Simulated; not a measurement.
# SeCl+ (singlet): PBE, BLYP, r2SCAN, B97M-V, PBE0, B3LYP, wB97M-V, B2PLYP over vertical gaps between states, def2-QZVPP

Aim: run SeCl+ (singlet) with these functionals over vertical gaps between states, and hold them against the top wave-function level at the same points.

Program: an electronic-structure code, Gaussian basis. Level of theory: def2-QZVPP, all electrons in the functionals, frozen cores in the correlation of double hybrids and RPA. These are calculated values, not measurements.

The runs, in order: PBE, BLYP, r2SCAN, B97M-V, PBE0, B3LYP, wB97M-V, B2PLYP, at charge 1, singlet; charge 1, triplet.

4 further runs of the same task are left out: 4 set aside as unsound or not needed.

### Step 1. The system

The geometry is a PBE0/def2-TZVP stationary point (not a proven minimum). No spin-orbit coupling is included. The filled d shell of Se may be among the frozen orbitals whatever the setting's name suggests; the logs give the count.

2 atoms, charge 1, spin multiplicity 1.

Atoms are counted from 1 here; the program's logs count them from 0.

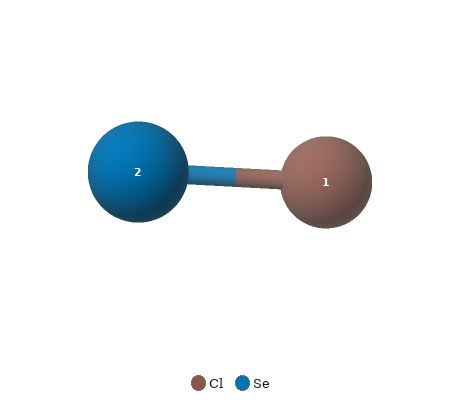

The structure; chlorine brown, selenium blue; atoms are numbered from 1 in the order of the file.

Coordinates:

```xyz
2
charge 1, multiplicity 1
Cl    0.0000    0.0000    0.0000
Se    0.0000    0.0000    2.0194
```

No dispersion term is added; B97M-V, wB97M-V hold VV10 nonlocal correlation. B3LYP takes the VWN-RPA correlation.

The geometry shown and the zero of energy belong to the point charge 1, singlet. The yardstick, RCCSD(T), and other wave-function levels (R restricted, U unrestricted, valence and pair active spaces) come from earlier runs.

### Step 2. PBE, charge 1, singlet

in.yaml

```yaml
crystal:
  periodic: [false, false, false]
  atoms:
    - {symbol: Cl, position_ang: [0.000000, 0.000000, 0.000000]}
    - {symbol: Se, position_ang: [0.000000, 0.000000, 2.019400]}
basis:
  gaussian: {orbitals: "def2-QZVPP.json"}
total_charge: 1
magnetization: {spin_polarized: true, initial_magnetization: 0}
hamiltonian: {xc: {name: PBE}}
output: {orbitals: {seedname: orbitals}}
```

Run with:

```sh
$ dft run in.yaml --threads 1 --pin off --events-out ev --progress --plain --max-ram 2393MiB
```

Output:

```text
Functional definition: PBE
  name "PBE"
  cite "Perdew, Burke & Ernzerhof, Phys. Rev. Lett. 77, 3865 (1996) doi:10.1103/PhysRevLett.77.3865"
  parent pbe
  parameter kappa = 0.804
  parameter beta = 0.06672455060314922
  exchange = pbe_x(kappa = kappa, mu = beta*pi^2/3)
  correlation = pbe_c(beta = beta)
826 factors; their error is unknown
mean field evaluation 1: about -77844.9983 eV, gradient 2.8e1 eV
mean field evaluation 2: about -77812.1197 eV, gradient 7.6e1 eV
mean field evaluation 4: about -77848.1115 eV, gradient 1.2e1 eV
mean field evaluation 8: about -77848.6668 eV, gradient 5.5e0 eV
mean field evaluation 16: about -77848.7707 eV, gradient 1.6e-4 eV
mean field evaluation 32: about -77848.6723 eV, gradient 5.2e0 eV
mean field evaluation 64: about -77845.9233 eV, gradient 3.6e0 eV
mean field evaluation 96: about -77849.6681 eV, gradient 4.2e-3 eV
mean field -77849.66813102 eV, -2860.9225354146 hartree, gradient 2.6e-5 eV, S^2 1.004755; 8 other end points of the search recorded, 0 dependent functions left out
reference -77849.66816289 eV, -2860.9225365858 hartree; 25, 25 occupied and 134, 134 virtual orbitals, 826 factors
Total energy: -77849.66816289 eV, -2860.9225365858 hartree
```

Run time: 12 s. Hardware: 1 thread of Intel Xeon 6975P-C, shared host; peak memory 0.33 GiB.

From the report: ⟨S²⟩ of the determinant 1.005 (pure singlet: 0.00). The determinant is far from a pure spin state, so its energy mixes those of several spin states (harmless only where they are near-degenerate, as at dissociation).

### Step 3. PBE, charge 1, triplet

in.yaml: that of step 2 with these lines changed.

```diff
@@ -8,3 +8,3 @@
 total_charge: 1
-magnetization: {spin_polarized: true, initial_magnetization: 0}
+magnetization: {spin_polarized: true, initial_magnetization: 2}
 hamiltonian: {xc: {name: PBE}}
```

The command is unchanged.

Output:

```text
Functional definition: PBE
  name "PBE"
  cite "Perdew, Burke & Ernzerhof, Phys. Rev. Lett. 77, 3865 (1996) doi:10.1103/PhysRevLett.77.3865"
  parent pbe
  parameter kappa = 0.804
  parameter beta = 0.06672455060314922
  exchange = pbe_x(kappa = kappa, mu = beta*pi^2/3)
  correlation = pbe_c(beta = beta)
826 factors; their error is unknown
mean field evaluation 1: about -77846.5098 eV, gradient 2.7e1 eV
mean field evaluation 2: about -77816.2165 eV, gradient 7.4e1 eV
mean field evaluation 4: about -77849.8908 eV, gradient 4.5e0 eV
mean field evaluation 8: about -77849.9533 eV, gradient 1.1e-1 eV
mean field evaluation 16: about -77849.9469 eV, gradient 4.4e-5 eV
mean field -77849.94690671 eV, -2860.9327802323 hartree, gradient 4.4e-5 eV, S^2 2.003383; 0 other end points of the search recorded, 0 dependent functions left out
reference -77849.94693940 eV, -2860.9327814338 hartree; 26, 24 occupied and 133, 135 virtual orbitals, 826 factors
Total energy: -77849.94693940 eV, -2860.9327814338 hartree
```

Run time: 1.8 s. Hardware: 1 thread of Intel Xeon 6975P-C, shared host.

From the report: ⟨S²⟩ of the determinant 2.003 (pure triplet: 2.00).

From charge 1, singlet: -26.9 kJ/mol.

### Step 4. BLYP, charge 1, singlet

in.yaml: that of step 3 with these lines changed.

```diff
@@ -8,4 +8,3 @@
 total_charge: 1
-magnetization: {spin_polarized: true, initial_magnetization: 2}
-hamiltonian: {xc: {name: PBE}}
-output: {orbitals: {seedname: orbitals}}
+magnetization: {spin_polarized: true, initial_magnetization: 0}
+hamiltonian: {xc: {name: BLYP}}
```

The command is unchanged.

Output (excerpt; [...] marks lines left out):

```text
Functional definition: BLYP
  name "BLYP"
  cite "Becke, Phys. Rev. A 38, 3098 (1988) doi:10.1103/PhysRevA.38.3098"
  cite "Lee, Yang & Parr, Phys. Rev. B 37, 785 (1988) doi:10.1103/PhysRevB.37.785"
[...]
826 factors; their error is unknown
[...]
mean field -77865.77383740 eV, -2861.5144092072 hartree, gradient 2.2e-5 eV, S^2 1.003814; 9 other end points of the search recorded, 0 dependent functions left out
reference -77865.77409020 eV, -2861.5144184974 hartree; 25, 25 occupied and 134, 134 virtual orbitals, 826 factors
Total energy: -77865.77409020 eV, -2861.5144184974 hartree
```

Run time: 13 s. Hardware: 1 thread of Intel Xeon 6975P-C, shared host; peak memory 0.33 GiB.

From the report: ⟨S²⟩ of the determinant 1.004 (pure singlet: 0.00). The determinant is far from a pure spin state, so its energy mixes those of several spin states (harmless only where they are near-degenerate, as at dissociation).

### Step 5. BLYP, charge 1, triplet

in.yaml: that of step 4 with these lines changed.

```diff
@@ -8,3 +8,3 @@
 total_charge: 1
-magnetization: {spin_polarized: true, initial_magnetization: 0}
+magnetization: {spin_polarized: true, initial_magnetization: 2}
 hamiltonian: {xc: {name: BLYP}}
```

Same command.

Output:

```text
Functional definition: BLYP
  name "BLYP"
  cite "Becke, Phys. Rev. A 38, 3098 (1988) doi:10.1103/PhysRevA.38.3098"
  cite "Lee, Yang & Parr, Phys. Rev. B 37, 785 (1988) doi:10.1103/PhysRevB.37.785"
  parameter beta = 0.0042
  parameter a = 0.04918
  parameter b = 0.132
  parameter c = 0.2533
  parameter d = 0.349
  exchange = b88_x(beta = beta)
  correlation = lyp_c(a = a, b = b, c = c, d = d)
826 factors; their error is unknown
mean field evaluation 1: about -77862.2998 eV, gradient 2.9e1 eV
mean field evaluation 2: about -77829.6547 eV, gradient 7.7e1 eV
mean field evaluation 4: about -77865.9367 eV, gradient 5.1e0 eV
mean field evaluation 8: about -77866.0103 eV, gradient 1.2e-1 eV
mean field evaluation 16: about -77866.0103 eV, gradient 5.3e-5 eV
mean field -77866.01034116 eV, -2861.5231005601 hartree, gradient 5.3e-5 eV, S^2 2.002822; 0 other end points of the search recorded, 0 dependent functions left out
reference -77866.01059437 eV, -2861.5231098654 hartree; 26, 24 occupied and 133, 135 virtual orbitals, 826 factors
Total energy: -77866.01059437 eV, -2861.5231098654 hartree
```

Wall time 1.8 s (1 thread of Intel Xeon 6975P-C, shared host).

From the report: ⟨S²⟩ of the determinant 2.003 (pure triplet: 2.00).

From charge 1, singlet: -22.8 kJ/mol.

### Step 6. r2SCAN, charge 1, singlet

in.yaml: that of step 5 with these lines changed.

```diff
@@ -8,3 +8,3 @@
 total_charge: 1
-magnetization: {spin_polarized: true, initial_magnetization: 2}
-hamiltonian: {xc: {name: BLYP}}
+magnetization: {spin_polarized: true, initial_magnetization: 0}
+hamiltonian: {xc: {name: r2SCAN}}
```

The command is unchanged.

Output (excerpt; [...] marks lines left out):

```text
Functional definition: r2SCAN
  name "r2SCAN"
  cite "Furness, Kaplan, Ning, Perdew & Sun, J. Phys. Chem. Lett. 11, 8208 (2020) doi:10.1021/acs.jpclett.0c02405"
  cite "Furness, Kaplan, Ning, Perdew & Sun, J. Phys. Chem. Lett. 11, 9248 (2020) doi:10.1021/acs.jpclett.0c03077"
  parent r2scan
[...]
826 factors; their error is unknown
[...]
mean field -77863.12752282 eV, -2861.4171589402 hartree, gradient 1.7e-5 eV, S^2 1.010701; 7 other end points of the search recorded, 0 dependent functions left out
reference -77863.12753478 eV, -2861.4171593796 hartree; 25, 25 occupied and 134, 134 virtual orbitals, 826 factors
Total energy: -77863.12753478 eV, -2861.4171593796 hartree
```

Run time: 23 s. Hardware: 1 thread of Intel Xeon 6975P-C, shared host; peak memory 0.35 GiB.

From the report: ⟨S²⟩ of the determinant 1.011 (pure singlet: 0.00). The determinant is far from a pure spin state, so its energy mixes those of several spin states (harmless only where they are near-degenerate, as at dissociation).

### Step 7. r2SCAN, charge 1, triplet

in.yaml: that of step 6 with these lines changed.

```diff
@@ -8,3 +8,3 @@
 total_charge: 1
-magnetization: {spin_polarized: true, initial_magnetization: 0}
+magnetization: {spin_polarized: true, initial_magnetization: 2}
 hamiltonian: {xc: {name: r2SCAN}}
```

Launched as before.

Output:

```text
Functional definition: r2SCAN
  name "r2SCAN"
  cite "Furness, Kaplan, Ning, Perdew & Sun, J. Phys. Chem. Lett. 11, 8208 (2020) doi:10.1021/acs.jpclett.0c02405"
  cite "Furness, Kaplan, Ning, Perdew & Sun, J. Phys. Chem. Lett. 11, 9248 (2020) doi:10.1021/acs.jpclett.0c03077"
  parent r2scan
  parameter k0 = 0.174
  parameter k1 = 0.065
  parameter a1 = 4.9479
  exchange = r2scan_x(k0 = k0, k1 = k1, a1 = a1)
  correlation = r2scan_c
826 factors; their error is unknown
mean field evaluation 1: about -77860.6871 eV, gradient 2.5e1 eV
mean field evaluation 2: about -77839.6662 eV, gradient 6.4e1 eV
mean field evaluation 4: about -77863.4155 eV, gradient 3.0e0 eV
mean field evaluation 8: about -77863.4404 eV, gradient 1.7e-1 eV
mean field evaluation 16: about -77863.4341 eV, gradient 6.5e-5 eV
mean field -77863.43414843 eV, -2861.4284272236 hartree, gradient 6.9e-5 eV, S^2 2.007771; 0 other end points of the search recorded, 0 dependent functions left out
reference -77863.43416054 eV, -2861.4284276685 hartree; 26, 24 occupied and 133, 135 virtual orbitals, 826 factors
Total energy: -77863.43416054 eV, -2861.4284276685 hartree
```

Wall time 4.1 s (1 thread of Intel Xeon 6975P-C, shared host).

From the report: ⟨S²⟩ of the determinant 2.008 (pure triplet: 2.00).

From charge 1, singlet: -29.6 kJ/mol.

### Step 8. B97M-V, charge 1, singlet

in.yaml: that of step 7 with these lines changed.

```diff
@@ -8,3 +8,3 @@
 total_charge: 1
-magnetization: {spin_polarized: true, initial_magnetization: 2}
-hamiltonian: {xc: {name: r2SCAN}}
+magnetization: {spin_polarized: true, initial_magnetization: 0}
+hamiltonian: {xc: {name: B97M-V}}
```

Launched as before.

Output (excerpt; [...] marks lines left out):

```text
Functional definition: B97M-V
  name "B97M-V"
  cite "Mardirossian & Head-Gordon, J. Chem. Phys. 142, 074111 (2015) doi:10.1063/1.4907719"
  cite "Becke, J. Chem. Phys. 107, 8554 (1997) doi:10.1063/1.475007"
  cite "Vydrov & Van Voorhis, J. Chem. Phys. 133, 244103 (2010) doi:10.1063/1.3521275"
  # Of w^i u^j: cxij and so on, Table III.
[...]
  gx(w, u) = cx00 + cx01*u + cx02*u^2 + (cx10 + cx11*u)*w
  gss(w, u) = css00 + css02*u^2 + css10*w + (css32*w^3 + css42*w^4)*u^2
  gos(w, u) = cos00 + cos01*u + cos03*u^3 + cos10*w + cos32*w^3*u^2
[...]
      + integral(e_c_pw_mod_opposite_spin*gos(b97_w_opposite, b97_u_opposite)) + vv10(b, c)
826 factors; their error is unknown
[...]
mean field -77848.97711816 eV, -2860.8971411603 hartree, gradient 4.5e-5 eV, S^2 1.008763; 8 other end points of the search recorded, 0 dependent functions left out
reference -77848.97716499 eV, -2860.8971428814 hartree; 25, 25 occupied and 134, 134 virtual orbitals, 826 factors
Total energy: -77848.97716499 eV, -2860.8971428814 hartree
```

It took 31 s on 1 thread of Intel Xeon 6975P-C, shared host; peak memory 0.42 GiB.

From the report: ⟨S²⟩ of the determinant 1.009 (pure singlet: 0.00). The determinant is far from a pure spin state, so its energy mixes those of several spin states (harmless only where they are near-degenerate, as at dissociation).

### Step 9. B97M-V, charge 1, triplet

in.yaml: that of step 8 with these lines changed.

```diff
@@ -8,3 +8,3 @@
 total_charge: 1
-magnetization: {spin_polarized: true, initial_magnetization: 0}
+magnetization: {spin_polarized: true, initial_magnetization: 2}
 hamiltonian: {xc: {name: B97M-V}}
```

Same command.

Output (excerpt; [...] marks lines left out):

```text
Functional definition: B97M-V
  name "B97M-V"
  cite "Mardirossian & Head-Gordon, J. Chem. Phys. 142, 074111 (2015) doi:10.1063/1.4907719"
  cite "Becke, J. Chem. Phys. 107, 8554 (1997) doi:10.1063/1.475007"
  cite "Vydrov & Van Voorhis, J. Chem. Phys. 133, 244103 (2010) doi:10.1063/1.3521275"
  # Of w^i u^j: cxij and so on, Table III.
[...]
  gx(w, u) = cx00 + cx01*u + cx02*u^2 + (cx10 + cx11*u)*w
  gss(w, u) = css00 + css02*u^2 + css10*w + (css32*w^3 + css42*w^4)*u^2
  gos(w, u) = cos00 + cos01*u + cos03*u^3 + cos10*w + cos32*w^3*u^2
[...]
      + integral(e_c_pw_mod_opposite_spin*gos(b97_w_opposite, b97_u_opposite)) + vv10(b, c)
826 factors; their error is unknown
[...]
mean field -77849.29045605 eV, -2860.9086561154 hartree, gradient 8.4e-5 eV, S^2 2.006236; 0 other end points of the search recorded, 0 dependent functions left out
reference -77849.29050377 eV, -2860.9086578693 hartree; 26, 24 occupied and 133, 135 virtual orbitals, 826 factors
Total energy: -77849.29050377 eV, -2860.9086578693 hartree
```

Run time: 5.5 s. Hardware: 1 thread of Intel Xeon 6975P-C, shared host; peak memory 0.27 GiB.

From the report: ⟨S²⟩ of the determinant 2.006 (pure triplet: 2.00).

From charge 1, singlet: -30.2 kJ/mol.

### Step 10. PBE0, charge 1, singlet

in.yaml: that of step 9 with these lines changed.

```diff
@@ -8,3 +8,4 @@
 total_charge: 1
-magnetization: {spin_polarized: true, initial_magnetization: 2}
-hamiltonian: {xc: {name: B97M-V}}
+magnetization: {spin_polarized: true, initial_magnetization: 0}
+hamiltonian: {xc: {name: PBE0}}
+output: {orbitals: {seedname: orbitals}}
```

The command is unchanged.

Output (excerpt; [...] marks lines left out):

```text
Functional definition: PBE0
  name "PBE0"
  cite "Adamo & Barone, J. Chem. Phys. 110, 6158 (1999) doi:10.1063/1.478522"
  cite "Perdew, Burke & Ernzerhof, Phys. Rev. Lett. 77, 3865 (1996) doi:10.1103/PhysRevLett.77.3865"
  parent pbe
[...]
924 factors; their error is unknown
[...]
mean field -77852.40716268 eV, -2861.0231929716 hartree, gradient 3.5e-5 eV, S^2 1.009099; 5 other end points of the search recorded, 0 dependent functions left out
reference -77852.40718664 eV, -2861.0231938521 hartree; 25, 25 occupied and 134, 134 virtual orbitals, 924 factors
Total energy: -77852.40718664 eV, -2861.0231938521 hartree
```

Run time: 17 s. Hardware: 1 thread of Intel Xeon 6975P-C, shared host; peak memory 0.41 GiB.

From the report: ⟨S²⟩ of the determinant 1.009 (pure singlet: 0.00). The determinant is far from a pure spin state, so its energy mixes those of several spin states (harmless only where they are near-degenerate, as at dissociation).

### Step 11. PBE0, charge 1, triplet

in.yaml: that of step 10 with these lines changed.

```diff
@@ -8,3 +8,3 @@
 total_charge: 1
-magnetization: {spin_polarized: true, initial_magnetization: 0}
+magnetization: {spin_polarized: true, initial_magnetization: 2}
 hamiltonian: {xc: {name: PBE0}}
```

The command is unchanged.

Output:

```text
Functional definition: PBE0
  name "PBE0"
  cite "Adamo & Barone, J. Chem. Phys. 110, 6158 (1999) doi:10.1063/1.478522"
  cite "Perdew, Burke & Ernzerhof, Phys. Rev. Lett. 77, 3865 (1996) doi:10.1103/PhysRevLett.77.3865"
  parent pbe
  parameter a = 0.25
  parameter kappa = 0.804
  parameter beta = 0.06672455060314922
  exchange = (1 - a)*pbe_x(kappa = kappa, mu = beta*pi^2/3) + a*exact_x
  correlation = pbe_c(beta = beta)
924 factors; their error is unknown
mean field evaluation 1: about -77850.2175 eV, gradient 2.2e1 eV
mean field evaluation 2: about -77841.1227 eV, gradient 4.7e1 eV
mean field evaluation 4: about -77852.4912 eV, gradient 2.0e0 eV
mean field evaluation 8: about -77852.5047 eV, gradient 5.8e-2 eV
mean field evaluation 16: about -77852.7195 eV, gradient 3.9e-5 eV
mean field -77852.71954682 eV, -2861.0346728772 hartree, gradient 3.9e-5 eV, S^2 2.006825; 0 other end points of the search recorded, 0 dependent functions left out
reference -77852.71957143 eV, -2861.0346737815 hartree; 26, 24 occupied and 133, 135 virtual orbitals, 924 factors
Total energy: -77852.71957143 eV, -2861.0346737815 hartree
```

Run time: 3.2 s. Hardware: 1 thread of Intel Xeon 6975P-C, shared host; peak memory 0.37 GiB.

From the report: ⟨S²⟩ of the determinant 2.007 (pure triplet: 2.00).

From charge 1, singlet: -30.1 kJ/mol.

### Step 12. B3LYP, charge 1, singlet

in.yaml: that of step 11 with these lines changed.

```diff
@@ -8,4 +8,3 @@
 total_charge: 1
-magnetization: {spin_polarized: true, initial_magnetization: 2}
-hamiltonian: {xc: {name: PBE0}}
-output: {orbitals: {seedname: orbitals}}
+magnetization: {spin_polarized: true, initial_magnetization: 0}
+hamiltonian: {xc: {name: B3LYP}}
```

Same command.

Output (excerpt; [...] marks lines left out):

```text
Functional definition: B3LYP
  name "B3LYP"
  cite "Stephens, Devlin, Chabalowski & Frisch, J. Phys. Chem. 98, 11623 (1994) doi:10.1021/j100096a001"
  cite "Becke, Phys. Rev. A 38, 3098 (1988) doi:10.1103/PhysRevA.38.3098"
  cite "Lee, Yang & Parr, Phys. Rev. B 37, 785 (1988) doi:10.1103/PhysRevB.37.785"
  cite "Vosko, Wilk & Nusair, Can. J. Phys. 58, 1200 (1980) doi:10.1139/p80-159"
[...]
904 factors; their error is unknown
[...]
mean field -77865.65005100 eV, -2861.5098601408 hartree, gradient 1.4e-5 eV, S^2 1.006545; 5 other end points of the search recorded, 0 dependent functions left out
reference -77865.65023951 eV, -2861.5098670684 hartree; 25, 25 occupied and 134, 134 virtual orbitals, 904 factors
Total energy: -77865.65023951 eV, -2861.5098670684 hartree
```

It took 18 s on 1 thread of Intel Xeon 6975P-C, shared host; peak memory 0.41 GiB.

From the report: ⟨S²⟩ of the determinant 1.007 (pure singlet: 0.00). The determinant is far from a pure spin state, so its energy mixes those of several spin states (harmless only where they are near-degenerate, as at dissociation).

### Step 13. B3LYP, charge 1, triplet

in.yaml: that of step 12 with these lines changed.

```diff
@@ -8,3 +8,3 @@
 total_charge: 1
-magnetization: {spin_polarized: true, initial_magnetization: 0}
+magnetization: {spin_polarized: true, initial_magnetization: 2}
 hamiltonian: {xc: {name: B3LYP}}
```

The command is unchanged.

Output (excerpt; [...] marks lines left out):

```text
Functional definition: B3LYP
  name "B3LYP"
  cite "Stephens, Devlin, Chabalowski & Frisch, J. Phys. Chem. 98, 11623 (1994) doi:10.1021/j100096a001"
  cite "Becke, Phys. Rev. A 38, 3098 (1988) doi:10.1103/PhysRevA.38.3098"
  cite "Lee, Yang & Parr, Phys. Rev. B 37, 785 (1988) doi:10.1103/PhysRevB.37.785"
  cite "Vosko, Wilk & Nusair, Can. J. Phys. 58, 1200 (1980) doi:10.1139/p80-159"
[...]
904 factors; their error is unknown
[...]
mean field -77865.91544144 eV, -2861.5196130597 hartree, gradient 1.0e-5 eV, S^2 2.005142; 0 other end points of the search recorded, 0 dependent functions left out
reference -77865.91562995 eV, -2861.5196199875 hartree; 26, 24 occupied and 133, 135 virtual orbitals, 904 factors
Total energy: -77865.91562995 eV, -2861.5196199875 hartree
```

Run time: 3.2 s. Hardware: 1 thread of Intel Xeon 6975P-C, shared host; peak memory 0.37 GiB.

From the report: ⟨S²⟩ of the determinant 2.005 (pure triplet: 2.00).

From charge 1, singlet: -25.6 kJ/mol.

### Step 14. wB97M-V, charge 1, singlet

in.yaml: that of step 13 with these lines changed.

```diff
@@ -8,3 +8,4 @@
 total_charge: 1
-magnetization: {spin_polarized: true, initial_magnetization: 2}
-hamiltonian: {xc: {name: B3LYP}}
+magnetization: {spin_polarized: true, initial_magnetization: 0}
+hamiltonian: {xc: {name: wB97M-V}}
+output: {orbitals: {seedname: orbitals}}
```

The command is unchanged.

Output (excerpt; [...] marks lines left out):

```text
Functional definition: wB97M-V
  name "wB97M-V"
  cite "Mardirossian & Head-Gordon, J. Chem. Phys. 144, 214110 (2016) doi:10.1063/1.4952647"
  cite "Becke, J. Chem. Phys. 107, 8554 (1997) doi:10.1063/1.475007"
  cite "Vydrov & Van Voorhis, J. Chem. Phys. 133, 244103 (2010) doi:10.1063/1.3521275"
  # Of w^i u^j: cxij and so on, Table III.
[...]
  gx(w, u) = 1 - cx + cx01*u + cx10*w
  gss(w, u) = css00 + css04*u^4 + css10*w + css20*w^2 + css43*w^4*u^3
  gos(w, u) = cos00 + cos10*w + (cos20 + cos21*u)*w^2 + (cos60 + cos61*u)*w^6
[...]
      + integral(e_c_pw_mod_opposite_spin*gos(b97_w_opposite, b97_u_opposite)) + vv10(b, c)
883 factors; their error is unknown
115 factors; integrals over basis functions are off by at most 8.1e-5 eV
[...]
mean field -77859.87475779 eV, -2861.2976220301 hartree, gradient 4.5e-5 eV, S^2 1.006467; 4 other end points of the search recorded, 0 dependent functions left out
reference -77859.87479425 eV, -2861.2976233701 hartree; 25, 25 occupied and 134, 134 virtual orbitals, 883 factors
Total energy: -77859.87479425 eV, -2861.2976233701 hartree
```

It took 25 s on 1 thread of Intel Xeon 6975P-C, shared host; peak memory 0.52 GiB.

From the report: ⟨S²⟩ of the determinant 1.006 (pure singlet: 0.00). The determinant is far from a pure spin state, so its energy mixes those of several spin states (harmless only where they are near-degenerate, as at dissociation).

[end of part 1 of 2]
